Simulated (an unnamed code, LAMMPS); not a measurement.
# Charge trapping in a frame of amorphous poly(p-phenylene) (as short chains C38H30) from 300 K (204 atoms)

Aim: add and remove one electron in a frame of amorphous poly(p-phenylene) (as short chains C38H30) from 300 K (204 atoms), with atoms held and relaxed, and read trapping energy and localisation.

Calculated with the unnamed code; Kohn-Sham DFT, PBE+D4, PAW (set soft_2), plane waves.

**1. Starting point**

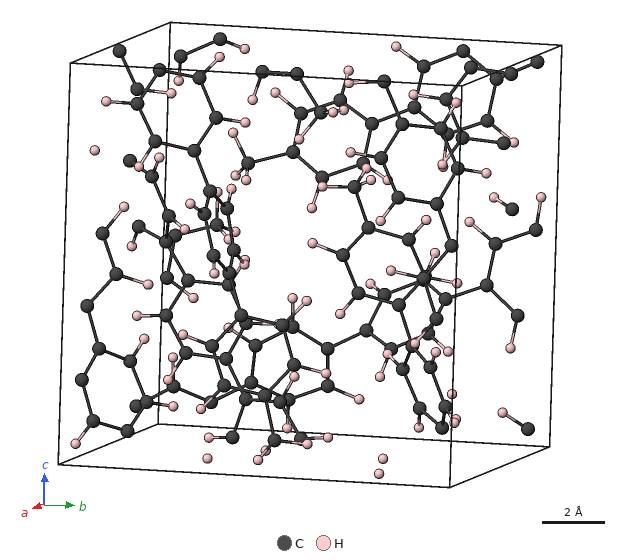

The cell as given, slightly off an axis (carbon dark grey, hydrogen pink). Bonds to atoms that aren't drawn are left out. Some periodic images of atoms are drawn too.

The cell holds 204 atoms: 114 C and 90 H. Cell: a = 13.094 Å, b = 13.094 Å, c = 13.094 Å, α = 90.0°, β = 90.0°, γ = 90.0°. 3 poly(p-phenylene) chains of 6 units with methyl end groups placed at random, at 1.08 g/cm³; overlaps pushed apart, then 20 ps at 800 K with MMFF94 bonds, angles, torsions, charges and radii (Halgren, J. Comput. Chem. 17, 490 (1996)) in harmonic and 12-6 forms. Snapshot after 30 ps at 300 K and fixed volume.

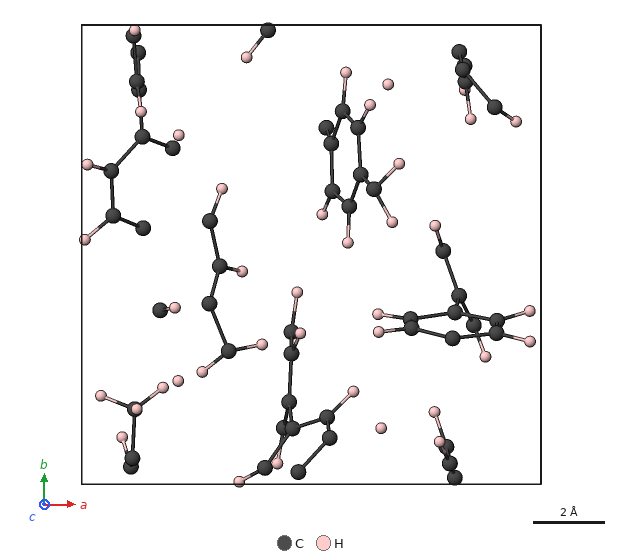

A slice 6 Å thick through the middle of the cell. Bonds to atoms that aren't drawn are left out.

Limits known from the start: The network of contacts between molecules at the start is that of the classical potential that made the cell, and needn't be the one that DFT or experiment would give. The Brillouin zone is sampled at Γ only, in a cell whose shortest periodic width is 13 Å.

**2. Single point at the start**

A single point comes first, to see the forces before anything moves.

input.yaml reads:

```yaml
crystal:
  lattice:
    - [13.09353, 0.0, 0.0]
    - [0.0, 13.09353, 0.0]
    - [0.0, 0.0, 13.09353]
  atoms:
    - { symbol: C, position: [0.11594, 0.16367, 0.51658] }
    - { symbol: C, position: [0.11067, 0.05685, 0.48353] }
    - { symbol: C, position: [0.11311, 0.97658, 0.55024] }
    - { symbol: C, position: [0.12039, 0.87675, 0.51071] }
    - { symbol: C, position: [0.12511, 0.85866, 0.40683] }
    - { symbol: C, position: [0.1232, 0.93945, 0.33586] }
    - { symbol: C, position: [0.10744, 0.03849, 0.37681] }
    - { symbol: C, position: [0.13255, 0.75676, 0.36754] }
    - { symbol: C, position: [0.19834, 0.73179, 0.28687] }
    - { symbol: C, position: [0.1937, 0.63723, 0.2425] }
    - { symbol: C, position: [0.13403, 0.55762, 0.27811] }
    - { symbol: C, position: [0.06905, 0.58463, 0.36207] }
    - { symbol: C, position: [0.06462, 0.68214, 0.40435] }
    - { symbol: C, position: [0.12976, 0.45936, 0.22668] }
    - { symbol: C, position: [0.17116, 0.37881, 0.28049] }
    - { symbol: C, position: [0.17768, 0.28711, 0.22947] }
    - { symbol: C, position: [0.13857, 0.26935, 0.13232] }
    - { symbol: C, position: [0.08524, 0.35243, 0.08913] }
    - { symbol: C, position: [0.09097, 0.45271, 0.12963] }
    - { symbol: C, position: [0.1447, 0.16979, 0.07857] }
    - { symbol: C, position: [0.1014, 0.15399, 0.97727] }
    - { symbol: C, position: [0.10903, 0.05677, 0.9298] }
    - { symbol: C, position: [0.16308, 0.98002, 0.97393] }
    - { symbol: C, position: [0.21778, 0.99824, 0.06619] }
    - { symbol: C, position: [0.20463, 0.08811, 0.11933] }
    - { symbol: C, position: [0.16684, 0.87832, 0.92602] }
    - { symbol: C, position: [0.18131, 0.86188, 0.82243] }
    - { symbol: C, position: [0.19626, 0.76475, 0.78519] }
    - { symbol: C, position: [0.20748, 0.68116, 0.84819] }
    - { symbol: C, position: [0.19105, 0.69763, 0.94939] }
    - { symbol: C, position: [0.17564, 0.79326, 0.99158] }
    - { symbol: C, position: [0.22543, 0.57873, 0.80344] }
    [... 166 atom lines left out ...]
    - { symbol: H, position: [0.57975, 0.52593, 0.53894] }
    - { symbol: H, position: [0.62799, 0.82584, 0.61865] }
    - { symbol: H, position: [0.57572, 0.8964, 0.45984] }
    - { symbol: H, position: [0.69143, 0.69796, 0.71732] }
    - { symbol: H, position: [0.56305, 0.65314, 0.73099] }
    - { symbol: H, position: [0.67635, 0.57071, 0.69235] }
kpoints:
  mp_grid: { grid: [1, 1, 1] }
hamiltonian:
  xc: pbe
  dispersion: d4
scf:
  occupations: { method: gaussian, width: 0.05 }
output:
  forces: true
```

Started as:

```bash
$ dft run input.yaml --threads 4 --pin off --max-ram 8192MiB --backend cpu --events-out ev --progress --plain --runs-dir out
```

Numbers of over 12 decimals in the logs are rounded to 6 here.

The program printed:

```text
Engine: dft, x86_64-unknown-linux-gnu
Pseudopotentials: kind: paw
Pseudopotential: C, paw, valence charge 4, recommended cutoff 420 eV (normal), C.paw
Pseudopotential: H, paw, valence charge 1, recommended cutoff 420 eV (normal), H.paw
Functional definition: PBE
  parameter kappa = 0.804
  parameter beta = 0.066725
  exchange = pbe_x(kappa = kappa, mu = beta*pi^2/3)
  correlation = pbe_c(beta = beta)
Crystal: 204 atoms, lattice volume = 2244.762 Å³
Basis set: ecut = 420 eV, 43819 PW (Γ), exchange–correlation on 180×180×180 points (8 copies of the dense FFT grid, shifted against one another)
Bands: 477, of which v1, the nominal top of the filled ones, is band 273 counted from 1 (272 counted from 0)
Symmetry: 1 space group operations
Space group: P1 (ITA 1), of the structure as read, at distance tolerance 1.3e-4 Å
k-points: 1
Non-local potential: C, projectors of the file, l = 0: 2, l = 1: 2, l = 2: 1
Non-local potential: H, projectors of the file, l = 0: 2, l = 1: 1
PAW form: soft (Blöchl's): semilocal exchange-correlation on the pseudo side does not see the compensation charge
PAW one-centre angular grid: C, 110 points (default); XC on 64 Gauss nodes
PAW one-centre angular grid: H, 110 points (default); XC on 64 Gauss nodes
Initial density: superposition of atomic densities (neutral atoms: chi_scale 0, normalization atom), corrected by the library's trained network
Initial wavefunctions: pseudopotential atomic-orbital guess
Functional: x = pbe(κ = 0.804, μ = 0.219515), c = pbe(β = 0.066725)
SCF iter   1: F=—  HF=-30045.207145 eV  |F-HF|=—  |Δ(HF+E_count)|=         —  Δρ=3.59e-3  dr2=4.39e-1  ethr=1.77e-3  ⟨swp⟩=6.0  Hψ=2192  notcnv=0  defer=101
preconditioner: auto → Resta (q_TF=auto, 2.156 Å⁻¹)  ε∞=2.5  [insulator: Δε(μ)=2.728 eV  Ē_g=14.934 eV  σ=0.050 eV  W_gap=1.00  n_scr=388 (ndim 8)  ℏωp=18.3 eV  f_vac=0.226  D(μ)=0.00/eV (n_scr^D=0)  ε∞_Penn≈2.5]
SCF iter   2: F=—  HF=-30045.158385 eV  |F-HF|=—  |Δ(HF+E_count)|=   4.88e-2  Δρ=1.77e-3  dr2=7.70e-2  ethr=8.04e-5  ⟨swp⟩=3.0  Hψ=828  notcnv=0  defer=180
SCF iter   3: F=—  HF=-30045.174346 eV  |F-HF|=—  |Δ(HF+E_count)|=   1.60e-2  Δρ=6.97e-4  dr2=1.39e-2  ethr=1.41e-5  ⟨swp⟩=2.0  Hψ=460  notcnv=0  defer=19
automatic band count: iteration 3 solves 316 bands in place of 477: the levels show a gap, and the empty bands left out lie too high to hold charge; the band table lists the bands solved (type scf.n_extra_bands for more)
SCF iter   4: F=—  HF=-30045.177054 eV  |F-HF|=—  |Δ(HF+E_count)|=   2.71e-3  Δρ=2.18e-4  dr2=1.86e-3  ethr=2.54e-6  ⟨swp⟩=2.0  Hψ=499  notcnv=0  defer=19
SCF iter   5: F=—  HF=-30045.177377 eV  |F-HF|=—  |Δ(HF+E_count)|=   3.23e-4  Δρ=9.65e-5  dr2=3.56e-4  ethr=3.41e-7  ⟨swp⟩=2.0  Hψ=506  notcnv=0  defer=19
SCF iter   6: F=—  HF=-30045.177345 eV  |F-HF|=—  |Δ(HF+E_count)|=   3.22e-5  Δρ=3.56e-5  dr2=3.52e-5  ethr=6.52e-8  ⟨swp⟩=2.0  Hψ=488  notcnv=0  defer=19
SCF iter   7: F=—  HF=-30045.177674 eV  |F-HF|=—  |Δ(HF+E_count)|=   3.29e-4  Δρ=1.26e-5  dr2=6.01e-6  ethr=6.44e-9  ⟨swp⟩=2.0  Hψ=559  notcnv=0  defer=35
SCF iter   8: F=—  HF=-30045.177673 eV  |F-HF|=—  |Δ(HF+E_count)|=   6.14e-7  Δρ=3.83e-6  dr2=4.88e-7  ethr=1.10e-9  ⟨swp⟩=2.0  Hψ=530  notcnv=0  defer=35
SCF iter   9: F=-30045.177673 eV  HF=-30045.177673 eV  |F-HF|=3.88e-8  |Δ(HF+E_count)|=   8.71e-8  Δρ=1.56e-6  dr2=9.60e-8  ethr=1.83e-11  ⟨swp⟩=4.0  Hψ=1085  notcnv=0
SCF 1 converged in 9 iterations: F = -30045.177673 eV  dr2 = 9.60e-8
  greatest PAW one-centre occupation: 0.700 electrons in one spin orbital (limit 2), on the C atom at site 100 (counted from 0), in its partial waves of l = 0
SCF converged after 9 iterations
Free energy (F): -30045.177673 eV
Harris-Foulkes:  -30045.177673 eV  (|F-HF|=3.88e-8)
Internal energy: -30045.177673 eV  (E = F + TS)
E sigma→0 (E₀):  -30045.177673 eV
Fermi energy:    1.650995 eV
--- Per-component energies (eV) ---
  E_band       = -3715.329032
  E_kinetic    = 11647.054445
  E_local      = -36663.828740  (includes V_loc(G=0)·N_el)
  E_nonlocal   = 3298.235618
  E_hartree    = 13336.149092
  E_xc         = -6287.272258
  E_vxc        = -7820.612271  (∫ρ·V_xc dr)
  E_paw        = -11384.378419  (= ΣΔE_a)
  E_vpaw       = -848.345992  (= ΣTr[D̂ρ^β])
  E_aug_tail   = -0.123684  (compensation charges beyond the density's cutoff)
  E_ewald      = -3976.985254
  E_disp       = -14.028473  (pairwise vdW)
  E_smearing   = -0.000000  (= −TS)
  E_closure    = -0.000000  (closes the sum)
  Σ components = -30045.177673   (vs F -30045.177673, Δ=0.00e0)
--- Forces (eV/Å), atoms counted from 1 ---
  atom   1  C     -1.04589608    -0.15918949     0.88857498
  atom   2  C      0.62378980    -0.02968046    -1.72404958
  atom   3  C      0.44232389    -1.50633784     0.12595741
  atom   4  C     -0.07289907     0.23403916     1.03600157
  atom   5  C      0.56937120     0.72266542    -0.60501694
  atom   6  C     -0.83235013     1.43447137     1.24256553
  atom   7  C      0.30351272    -1.31014222    -0.10552344
  atom   8  C     -0.24501921    -0.96668478     0.01282129
  atom   9  C     -0.46146114     1.62152212    -0.14767525
  atom  10  C      1.09977871    -0.57295295    -0.84619909
  atom  11  C     -1.32517911     1.85295102     1.46036665
  atom  12  C     -0.27520906    -0.54888680    -0.97325630
  atom  13  C      1.34119280    -0.87795832    -0.63812248
  atom  14  C      0.55937322     1.61856793     1.45532433
[...]
atom 203  H      0.63873127    -0.67864357     0.69649720
  atom 204  H     -0.36662805    -0.89622213     0.33447572
  max |Σ_I F_I| component: 8.75e-5 eV/Å
```

The job ended after 17 s (4 threads of Intel Xeon Platinum 8375C at 2.90GHz (Ice Lake), shared host; peak memory 3 GiB; 65 s of CPU time).

The column dr2 measures how far the density is from self-consistency, as an energy; F and HF (Harris–Foulkes) agree once it is small.

The r.m.s. force at the start is 0.92 eV/Å.

**3. Relaxation**

The atoms are relaxed in the fixed cell, aiming at the force tolerance of the input.

input.yaml reads:

```yaml
crystal:
  lattice:
    - [13.09353, 0.0, 0.0]
    - [0.0, 13.09353, 0.0]
    - [0.0, 0.0, 13.09353]
  atoms:
    [... the 204 atom lines of step 2 ...]
kpoints:
  mp_grid: { grid: [1, 1, 1] }
hamiltonian:
  xc: pbe
  dispersion: d4
scf:
  occupations: { method: gaussian, width: 0.05 }
output:
  forces: true
relax:
  f_tol: 0.05
  max_steps: 120
```

The program printed:

```text
[...]
Crystal: 204 atoms, lattice volume = 2244.762 Å³
Basis set: ecut = 420 eV, 43819 PW (Γ), exchange–correlation on 180×180×180 points (8 copies of the dense FFT grid, shifted against one another)
Bands: 477, of which v1, the nominal top of the filled ones, is band 273 counted from 1 (272 counted from 0)
Symmetry: 1 space group operations
[...]
k-points: 1
[...]
SCF iter   1: F=—  HF=-30045.207143 eV  |F-HF|=—  |Δ(HF+E_count)|=         —  Δρ=3.59e-3  dr2=4.39e-1  ethr=1.77e-3  ⟨swp⟩=6.0  Hψ=2192  notcnv=0  defer=101
[...]
SCF iter   5: F=—  HF=-30045.177669 eV  |F-HF|=—  |Δ(HF+E_count)|=   3.45e-4  Δρ=9.40e-5  dr2=3.35e-4  ethr=3.32e-7  ⟨swp⟩=2.0  Hψ=506  notcnv=0  defer=196
SCF iter   6: F=-30045.177661 eV  HF=-30045.177665 eV  |F-HF|=4.36e-6  |Δ(HF+E_count)|=   3.96e-6  Δρ=3.59e-5  dr2=3.73e-5  ethr=1.14e-8  ⟨swp⟩=3.0  Hψ=1286  notcnv=0
SCF 1 converged in 6 iterations: F = -30045.177661 eV  dr2 = 3.73e-5
[...]
relax step   1: F+E_penalty+E_count = -30045.17766077 eV  Δ(F+E_penalty+E_count) = +0.000e0 eV  max|allowed force component| = 3.679e0 eV/Å  Δτ_max = 0.0000 Å  (6 SCF iters, dr2 threshold 6.25e-5 eV, accepted)
[...]
relax step   2: F+E_penalty+E_count = -30051.14666464 eV  Δ(F+E_penalty+E_count) = -5.969e0 eV  max|allowed force component| = 1.714e0 eV/Å  Δτ_max = 0.1948 Å  (6 SCF iters, dr2 threshold 1.00e-4 eV, accepted)
[...]
relax step   3: F+E_penalty+E_count = -30052.44504524 eV  Δ(F+E_penalty+E_count) = -1.298e0 eV  max|allowed force component| = 5.033e-1 eV/Å  Δτ_max = 0.1924 Å  (6 SCF iters, dr2 threshold 1.00e-4 eV, accepted)
relax step   4: F+E_penalty+E_count = -30052.75279356 eV  Δ(F+E_penalty+E_count) = -3.077e-1 eV  max|allowed force component| = 1.548e-1 eV/Å  Δτ_max = 0.1926 Å  (7 SCF iters, dr2 threshold 2.19e-5 eV, accepted)
relax step   5: F+E_penalty+E_count = -30052.90512565 eV  Δ(F+E_penalty+E_count) = -1.523e-1 eV  max|allowed force component| = 1.287e-1 eV/Å  Δτ_max = 0.1947 Å  (9 SCF iters, accepted)
relax step   6: F+E_penalty+E_count = -30053.00845991 eV  Δ(F+E_penalty+E_count) = -1.033e-1 eV  max|allowed force component| = 1.298e-1 eV/Å  Δτ_max = 0.1947 Å  (9 SCF iters, accepted)
relax step   7: F+E_penalty+E_count = -30053.09833100 eV  Δ(F+E_penalty+E_count) = -8.987e-2 eV  max|allowed force component| = 1.921e-1 eV/Å  Δτ_max = 0.1946 Å  (7 SCF iters, dr2 threshold 1.16e-5 eV, accepted)
relax step   8: F+E_penalty+E_count = -30053.17743348 eV  Δ(F+E_penalty+E_count) = -7.910e-2 eV  max|allowed force component| = 2.896e-1 eV/Å  Δτ_max = 0.1961 Å  (7 SCF iters, dr2 threshold 3.69e-5 eV, accepted)
relax step   9: F+E_penalty+E_count = -30053.23828337 eV  Δ(F+E_penalty+E_count) = -6.085e-2 eV  max|allowed force component| = 2.793e-1 eV/Å  Δτ_max = 0.1948 Å  (6 SCF iters, dr2 threshold 8.39e-5 eV, accepted)
relax step  10: F+E_penalty+E_count = -30053.28455857 eV  Δ(F+E_penalty+E_count) = -4.628e-2 eV  max|allowed force component| = 1.938e-1 eV/Å  Δτ_max = 0.1943 Å  (6 SCF iters, dr2 threshold 7.25e-5 eV, accepted)
relax step  11: F+E_penalty+E_count = -30053.32120354 eV  Δ(F+E_penalty+E_count) = -3.664e-2 eV  max|allowed force component| = 2.346e-1 eV/Å  Δτ_max = 0.1942 Å  (7 SCF iters, dr2 threshold 1.81e-5 eV, accepted)
relax step  12: F+E_penalty+E_count = -30053.34764251 eV  Δ(F+E_penalty+E_count) = -2.644e-2 eV  max|allowed force component| = 3.103e-1 eV/Å  Δτ_max = 0.1940 Å  (6 SCF iters, dr2 threshold 2.65e-5 eV, accepted)
relax step  13: F+E_penalty+E_count = -30053.36662670 eV  Δ(F+E_penalty+E_count) = -1.898e-2 eV  max|allowed force component| = 4.333e-1 eV/Å  Δτ_max = 0.1948 Å  (6 SCF iters, dr2 threshold 9.63e-5 eV, accepted)
relax step  14: F+E_penalty+E_count = -30053.38213811 eV  Δ(F+E_penalty+E_count) = -1.551e-2 eV  max|allowed force component| = 4.592e-1 eV/Å  Δτ_max = 0.1480 Å  (6 SCF iters, dr2 threshold 1.00e-4 eV, accepted)
relax step  15: F+E_penalty+E_count = -30053.39853078 eV  Δ(F+E_penalty+E_count) = -1.639e-2 eV  max|allowed force component| = 4.216e-1 eV/Å  Δτ_max = 0.1539 Å  (6 SCF iters, dr2 threshold 1.00e-4 eV, accepted)
relax step  16: F+E_penalty+E_count = -30053.41281365 eV  Δ(F+E_penalty+E_count) = -1.428e-2 eV  max|allowed force component| = 3.798e-1 eV/Å  Δτ_max = 0.1573 Å  (6 SCF iters, dr2 threshold 1.00e-4 eV, accepted)
relax step  17: F+E_penalty+E_count = -30053.42433714 eV  Δ(F+E_penalty+E_count) = -1.152e-2 eV  max|allowed force component| = 2.821e-1 eV/Å  Δτ_max = 0.1166 Å  (6 SCF iters, dr2 threshold 1.00e-4 eV, accepted)
relax step  18: F+E_penalty+E_count = -30053.43577680 eV  Δ(F+E_penalty+E_count) = -1.144e-2 eV  max|allowed force component| = 1.553e-1 eV/Å  Δτ_max = 0.0952 Å  (6 SCF iters, dr2 threshold 4.39e-5 eV, accepted)
relax step  19: F+E_penalty+E_count = -30053.44870432 eV  Δ(F+E_penalty+E_count) = -1.293e-2 eV  max|allowed force component| = 1.029e-1 eV/Å  Δτ_max = 0.1957 Å  (8 SCF iters, dr2 threshold 7.30e-6 eV, accepted)
relax step  20: F+E_penalty+E_count = -30053.45448365 eV  Δ(F+E_penalty+E_count) = -5.779e-3 eV  max|allowed force component| = 1.088e-1 eV/Å  Δτ_max = 0.0825 Å  (7 SCF iters, dr2 threshold 3.20e-6 eV, accepted)
relax step  21: F+E_penalty+E_count = -30053.46340790 eV  Δ(F+E_penalty+E_count) = -8.924e-3 eV  max|allowed force component| = 1.207e-1 eV/Å  Δτ_max = 0.0987 Å  (6 SCF iters, dr2 threshold 5.19e-6 eV, accepted)
relax step  22: F+E_penalty+E_count = -30053.47090414 eV  Δ(F+E_penalty+E_count) = -7.496e-3 eV  max|allowed force component| = 1.801e-1 eV/Å  Δτ_max = 0.1390 Å  (6 SCF iters, dr2 threshold 1.46e-5 eV, accepted)
relax step  23: F+E_penalty+E_count = -30053.47392786 eV  Δ(F+E_penalty+E_count) = -3.024e-3 eV  max|allowed force component| = 2.061e-1 eV/Å  Δτ_max = 0.0882 Å  (5 SCF iters, dr2 threshold 3.24e-5 eV, accepted)
relax step  24: F+E_penalty+E_count = -30053.47832817 eV  Δ(F+E_penalty+E_count) = -4.400e-3 eV  max|allowed force component| = 1.532e-1 eV/Å  Δτ_max = 0.0360 Å  (5 SCF iters, dr2 threshold 4.25e-5 eV, accepted)
relax step  25: F+E_penalty+E_count = -30053.48174557 eV  Δ(F+E_penalty+E_count) = -3.417e-3 eV  max|allowed force component| = 7.262e-2 eV/Å  Δτ_max = 0.0455 Å  (5 SCF iters, dr2 threshold 1.30e-5 eV, accepted)
relax step  26: F+E_penalty+E_count = -30053.48410343 eV  Δ(F+E_penalty+E_count) = -2.358e-3 eV  max|allowed force component| = 4.102e-2 eV/Å  Δτ_max = 0.0570 Å  (8 SCF iters, accepted)
relax step  27: F+E_penalty+E_count = -30053.48591333 eV  Δ(F+E_penalty+E_count) = -1.810e-3 eV  max|allowed force component| = 6.663e-2 eV/Å  Δτ_max = 0.1024 Å  (9 SCF iters, accepted)
relax step  28: F+E_penalty+E_count = -30053.48686160 eV  Δ(F+E_penalty+E_count) = -9.483e-4 eV  max|allowed force component| = 2.346e-2 eV/Å  Δτ_max = 0.0329 Å  (7 SCF iters, accepted)
relax step  29: F+E_penalty+E_count = -30053.48772919 eV  Δ(F+E_penalty+E_count) = -8.676e-4 eV  max|allowed force component| = 2.005e-2 eV/Å  Δτ_max = 0.0526 Å  (8 SCF iters, accepted)
[...]
relax step  30: F+E_penalty+E_count = -30053.48839942 eV  Δ(F+E_penalty+E_count) = -6.702e-4 eV  max|allowed force component| = 2.579e-2 eV/Å  Δτ_max = 0.0746 Å  (8 SCF iters, accepted)
SCF converged after 8 iterations
Free energy (F): -30053.488399 eV
[...]
Internal energy: -30053.488399 eV  (E = F + TS)
E sigma→0 (E₀):  -30053.488399 eV
Fermi energy:    1.671263 eV
[...]
Σ components = -30053.488399   (vs F -30053.488399, Δ=0.00e0)
--- Forces (eV/Å), atoms counted from 1 ---
  atom   1  C      0.00332804    -0.01250192    -0.00694438
  atom   2  C      0.00000109     0.00312073     0.00049209
  atom   3  C      0.00377294    -0.00081450    -0.00189581
  atom   4  C     -0.00527044     0.00035856     0.00539068
[...]
atom 204  H     -0.00379238     0.00486548     0.00756220
  max |Σ_I F_I| component: 4.29e-5 eV/Å
--- Relaxed structure (30 steps of the walk, 30 accepted, 0 SCFs on fresh bases) ---
  F+E_penalty+E_count = -30053.48839942 eV   max|allowed force component| = 2.579e-2 eV/Å
  atoms:
    - { symbol: C, position: [0.048728, 0.156558, 0.486814] }
    - { symbol: C, position: [0.077597, 0.050541, 0.454264] }
    - { symbol: C, position: [0.098988, 0.973421, 0.525087] }
    - { symbol: C, position: [0.120709, 0.874157, 0.493542] }
[...]
- { symbol: H, position: [0.661368, 0.591002, 0.746955] }
```

Elapsed: 7.6 min, on 4 threads; peak memory 3 GiB.

The relaxation converged after 30 steps, 8.31 eV below its start, with a largest force component of 0.026 eV/Å.

(Continued in part 2 of 4.)

[Logs are printed without paths, hosts, clocks, repeated set-up lines and the standing remarks that a program may print on its own settings, such as how far it seeks lower states.]

[Hosts, paths, dates, database ids (printed as entryN), source tags and the programs' standing remarks are cut or masked in the printed files.]

[The MMFF94 radii named for the starting cell were scaled by 0.96; in molecules described by MMFF94, hydrogen bound to N, O or S took a small fixed 12-6 site in their place.]
